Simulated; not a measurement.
**Single-point calculation, with input and output: C3H3F3**

C3H3F3, computed with RKS wB97M-V/def2-TZVPP.

The geometry comes from this level: PBE0-D4/def2-TZVP. Figures and captions count atoms from 1; the log counts them from 0 in places.

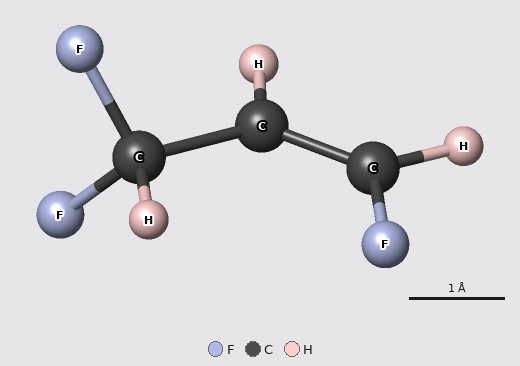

**Figure 1.** The input geometry (ball-and-stick view, seen at a tilt). Bond lengths as drawn: C–C 1.32 to 1.48 Å, C–F 1.33 to 1.36 Å and C–H 1.08 to 1.09 Å.

### Input
```yaml
crystal:
  periodic: [false, false, false]
  atoms:
    - {symbol: F, position_ang: [-1.342730, -0.894155, 1.309794]}
    - {symbol: C, position_ang: [-0.079439, -0.469590, 1.318138]}
    - {symbol: C, position_ang: [0.491681, 0.087762, 0.267146]}
    - {symbol: C, position_ang: [-0.193148, 0.305568, -1.030907]}
    - {symbol: F, position_ang: [0.480472, -0.335779, -2.024021]}
    - {symbol: F, position_ang: [-0.181088, 1.629360, -1.345151]}
    - {symbol: H, position_ang: [0.404808, -0.636436, 2.273054]}
    - {symbol: H, position_ang: [1.522694, 0.409954, 0.344240]}
    - {symbol: H, position_ang: [-1.229250, -0.038982, -1.043293]}
basis:
  gaussian: {orbitals: def2-TZVPP}
hamiltonian: {xc: {name: wB97M-V}}
output: {forces: true, orbitals: {seedname: orbitals}}
```

Machine: 4 threads of AMD EPYC, 23 GiB of memory available, shared host.

Launch command:
```bash
dft run in.yaml --threads 4 --pin off --events-out ev --progress --plain --max-ram 10444MiB
```

### Output
```
Functional definition: wB97M-V
  name "wB97M-V"
  cite "Mardirossian & Head-Gordon, J. Chem. Phys. 144, 214110 (2016) doi:10.1063/1.4952647"
  cite "Becke, J. Chem. Phys. 107, 8554 (1997) doi:10.1063/1.475007"
  cite "Vydrov & Van Voorhis, J. Chem. Phys. 133, 244103 (2010) doi:10.1063/1.3521275"
  # Of w^i u^j: cxij and so on, Table III.
  parameter omega = 0.3/bohr
  parameter cx = 0.15
  parameter cx01 = 1.007
  parameter cx10 = 0.259
  parameter css00 = 0.443
  parameter css04 = -1.437
  parameter css10 = -4.535
  parameter css20 = -3.390
  parameter css43 = 4.278
  parameter cos00 = 1.000
  parameter cos10 = 1.358
  parameter cos20 = 2.924
  parameter cos21 = -8.812
  parameter cos60 = -1.390
  parameter cos61 = 9.142
  parameter b = 6.0
  parameter c = 0.01
  gx(w, u) = 1 - cx + cx01*u + cx10*w
  gss(w, u) = css00 + css04*u^4 + css10*w + css20*w^2 + css43*w^4*u^3
  gos(w, u) = cos00 + cos10*w + (cos20 + cos21*u)*w^2 + (cos60 + cos61*u)*w^6
  exchange = spin_sum(e_x_unif_sr(omega)*gx(b97_w, b97_u_x)) + cx*exact_x_sr(omega) + exact_x_lr(omega)
  correlation = spin_sum(e_c_pw_mod_same_spin*gss(b97_w, b97_u_same))
      + integral(e_c_pw_mod_opposite_spin*gos(b97_w_opposite, b97_u_opposite)) + vv10(b, c)
1185 factors; their error is unknown
261 factors; integrals over basis functions are off by at most 7.8e-6 eV
mean field evaluation 1: about -11308.1289 eV, gradient 4.3e1 eV
mean field evaluation 2: about -11309.3823 eV, gradient 3.7e1 eV
mean field evaluation 4: about -11311.2846 eV, gradient 1.7e0 eV
mean field evaluation 8: about -11311.3003 eV, gradient 6.0e-2 eV
mean field evaluation 16: about -11311.3039 eV, gradient 9.1e-5 eV
mean field -11311.30387172 eV, -415.6827502087 hartree, gradient 4.1e-5 eV, S^2 0.000000; 0 other end points of the search recorded, 0 dependent functions left out
the calculation of the forces begins
reference -11311.30390827 eV, -415.6827515519 hartree; 24, 24 occupied and 204, 204 virtual orbitals, 1185 factors
Total energy: -11311.30390827 eV, -415.6827515519 hartree
Atom 0 at    -1.342730    -0.894155     1.309794 Å, force    -0.298656    -0.091080    -0.029278 eV/Å
Atom 1 at    -0.079439    -0.469590     1.318138 Å, force     0.384485     0.119524     0.032690 eV/Å
Atom 2 at     0.491681     0.087762     0.267146 Å, force     0.127631    -0.021199     0.185356 eV/Å
Atom 3 at    -0.193148     0.305568    -1.030907 Å, force    -0.323998    -0.146578     0.107905 eV/Å
Atom 4 at     0.480472    -0.335779    -2.024021 Å, force     0.118642    -0.101183    -0.152892 eV/Å
Atom 5 at    -0.181088     1.629360    -1.345151 Å, force     0.012513     0.213582    -0.044038 eV/Å
Atom 6 at     0.404808    -0.636436     2.273054 Å, force    -0.042429     0.016307    -0.089072 eV/Å
Atom 7 at     1.522694     0.409954     0.344240 Å, force    -0.077776    -0.024149    -0.006879 eV/Å
Atom 8 at    -1.229250    -0.038982    -1.043293 Å, force     0.099587     0.034775    -0.003791 eV/Å
Dipole moment:     0.096500    -0.120284     0.443219 e Å
```

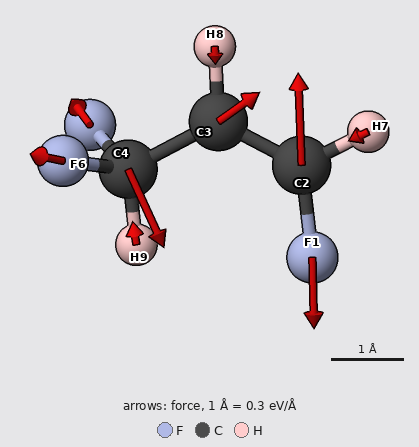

**Figure 2.** Forces on the atoms as red arrows (ball-and-stick view, seen at a tilt; atoms are numbered from 1 in the order of the input). The largest act on C2 (0.40 eV/Å); C4 (0.37 eV/Å); F1 (0.31 eV/Å); C3 (0.23 eV/Å), among others. The geometry is not a stationary point of this energy.

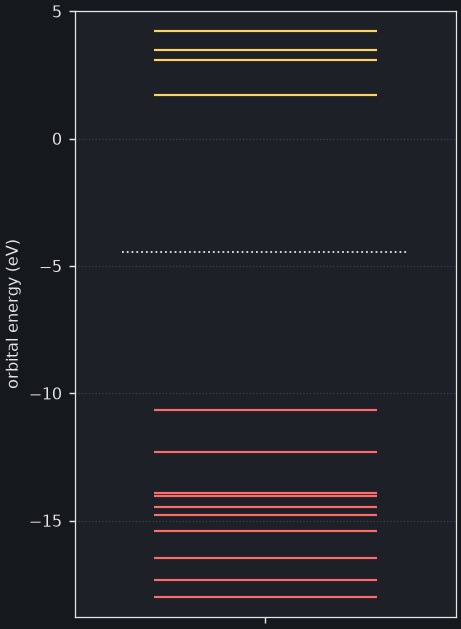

**Figure 3.** Orbital energies near the frontier; the dotted line parts filled from empty levels, and levels within 0.02 eV of each other stand side by side. Highest filled −10.64 eV, lowest empty 1.71 eV, 12.35 eV apart.

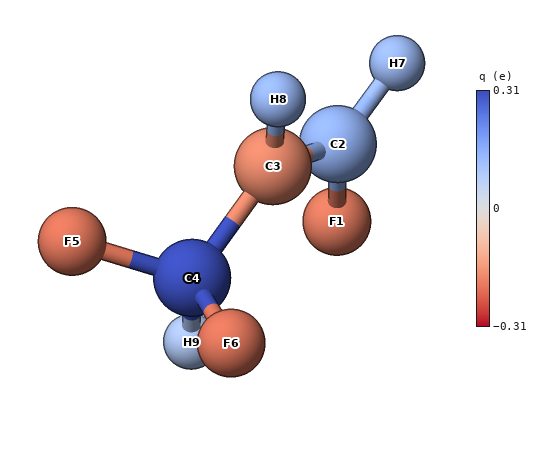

**Figure 4.** Mulliken charges, as the colour of each atom (ball-and-stick view, seen at a tilt; atoms are numbered from 1 in the order of the input; Mulliken charges depend strongly on the basis). By element: F −0.19, C −0.17 to +0.30 and H +0.08 to +0.12 e.

### Results in brief

| quantity | value |
| --- | --- |
| outcome | converged |
| total energy | −11311.3039 eV |
| SCF solution under orbital rotations | stable |
| HOMO | −10.64 eV |
| LUMO | 1.71 eV |
| largest force (length of the vector) | 0.404 eV/Å |
| dipole moment | 2.25 D |
| wall time | 6.5 s (CPU time 22 s) |
| peak memory | 0.71 GiB |
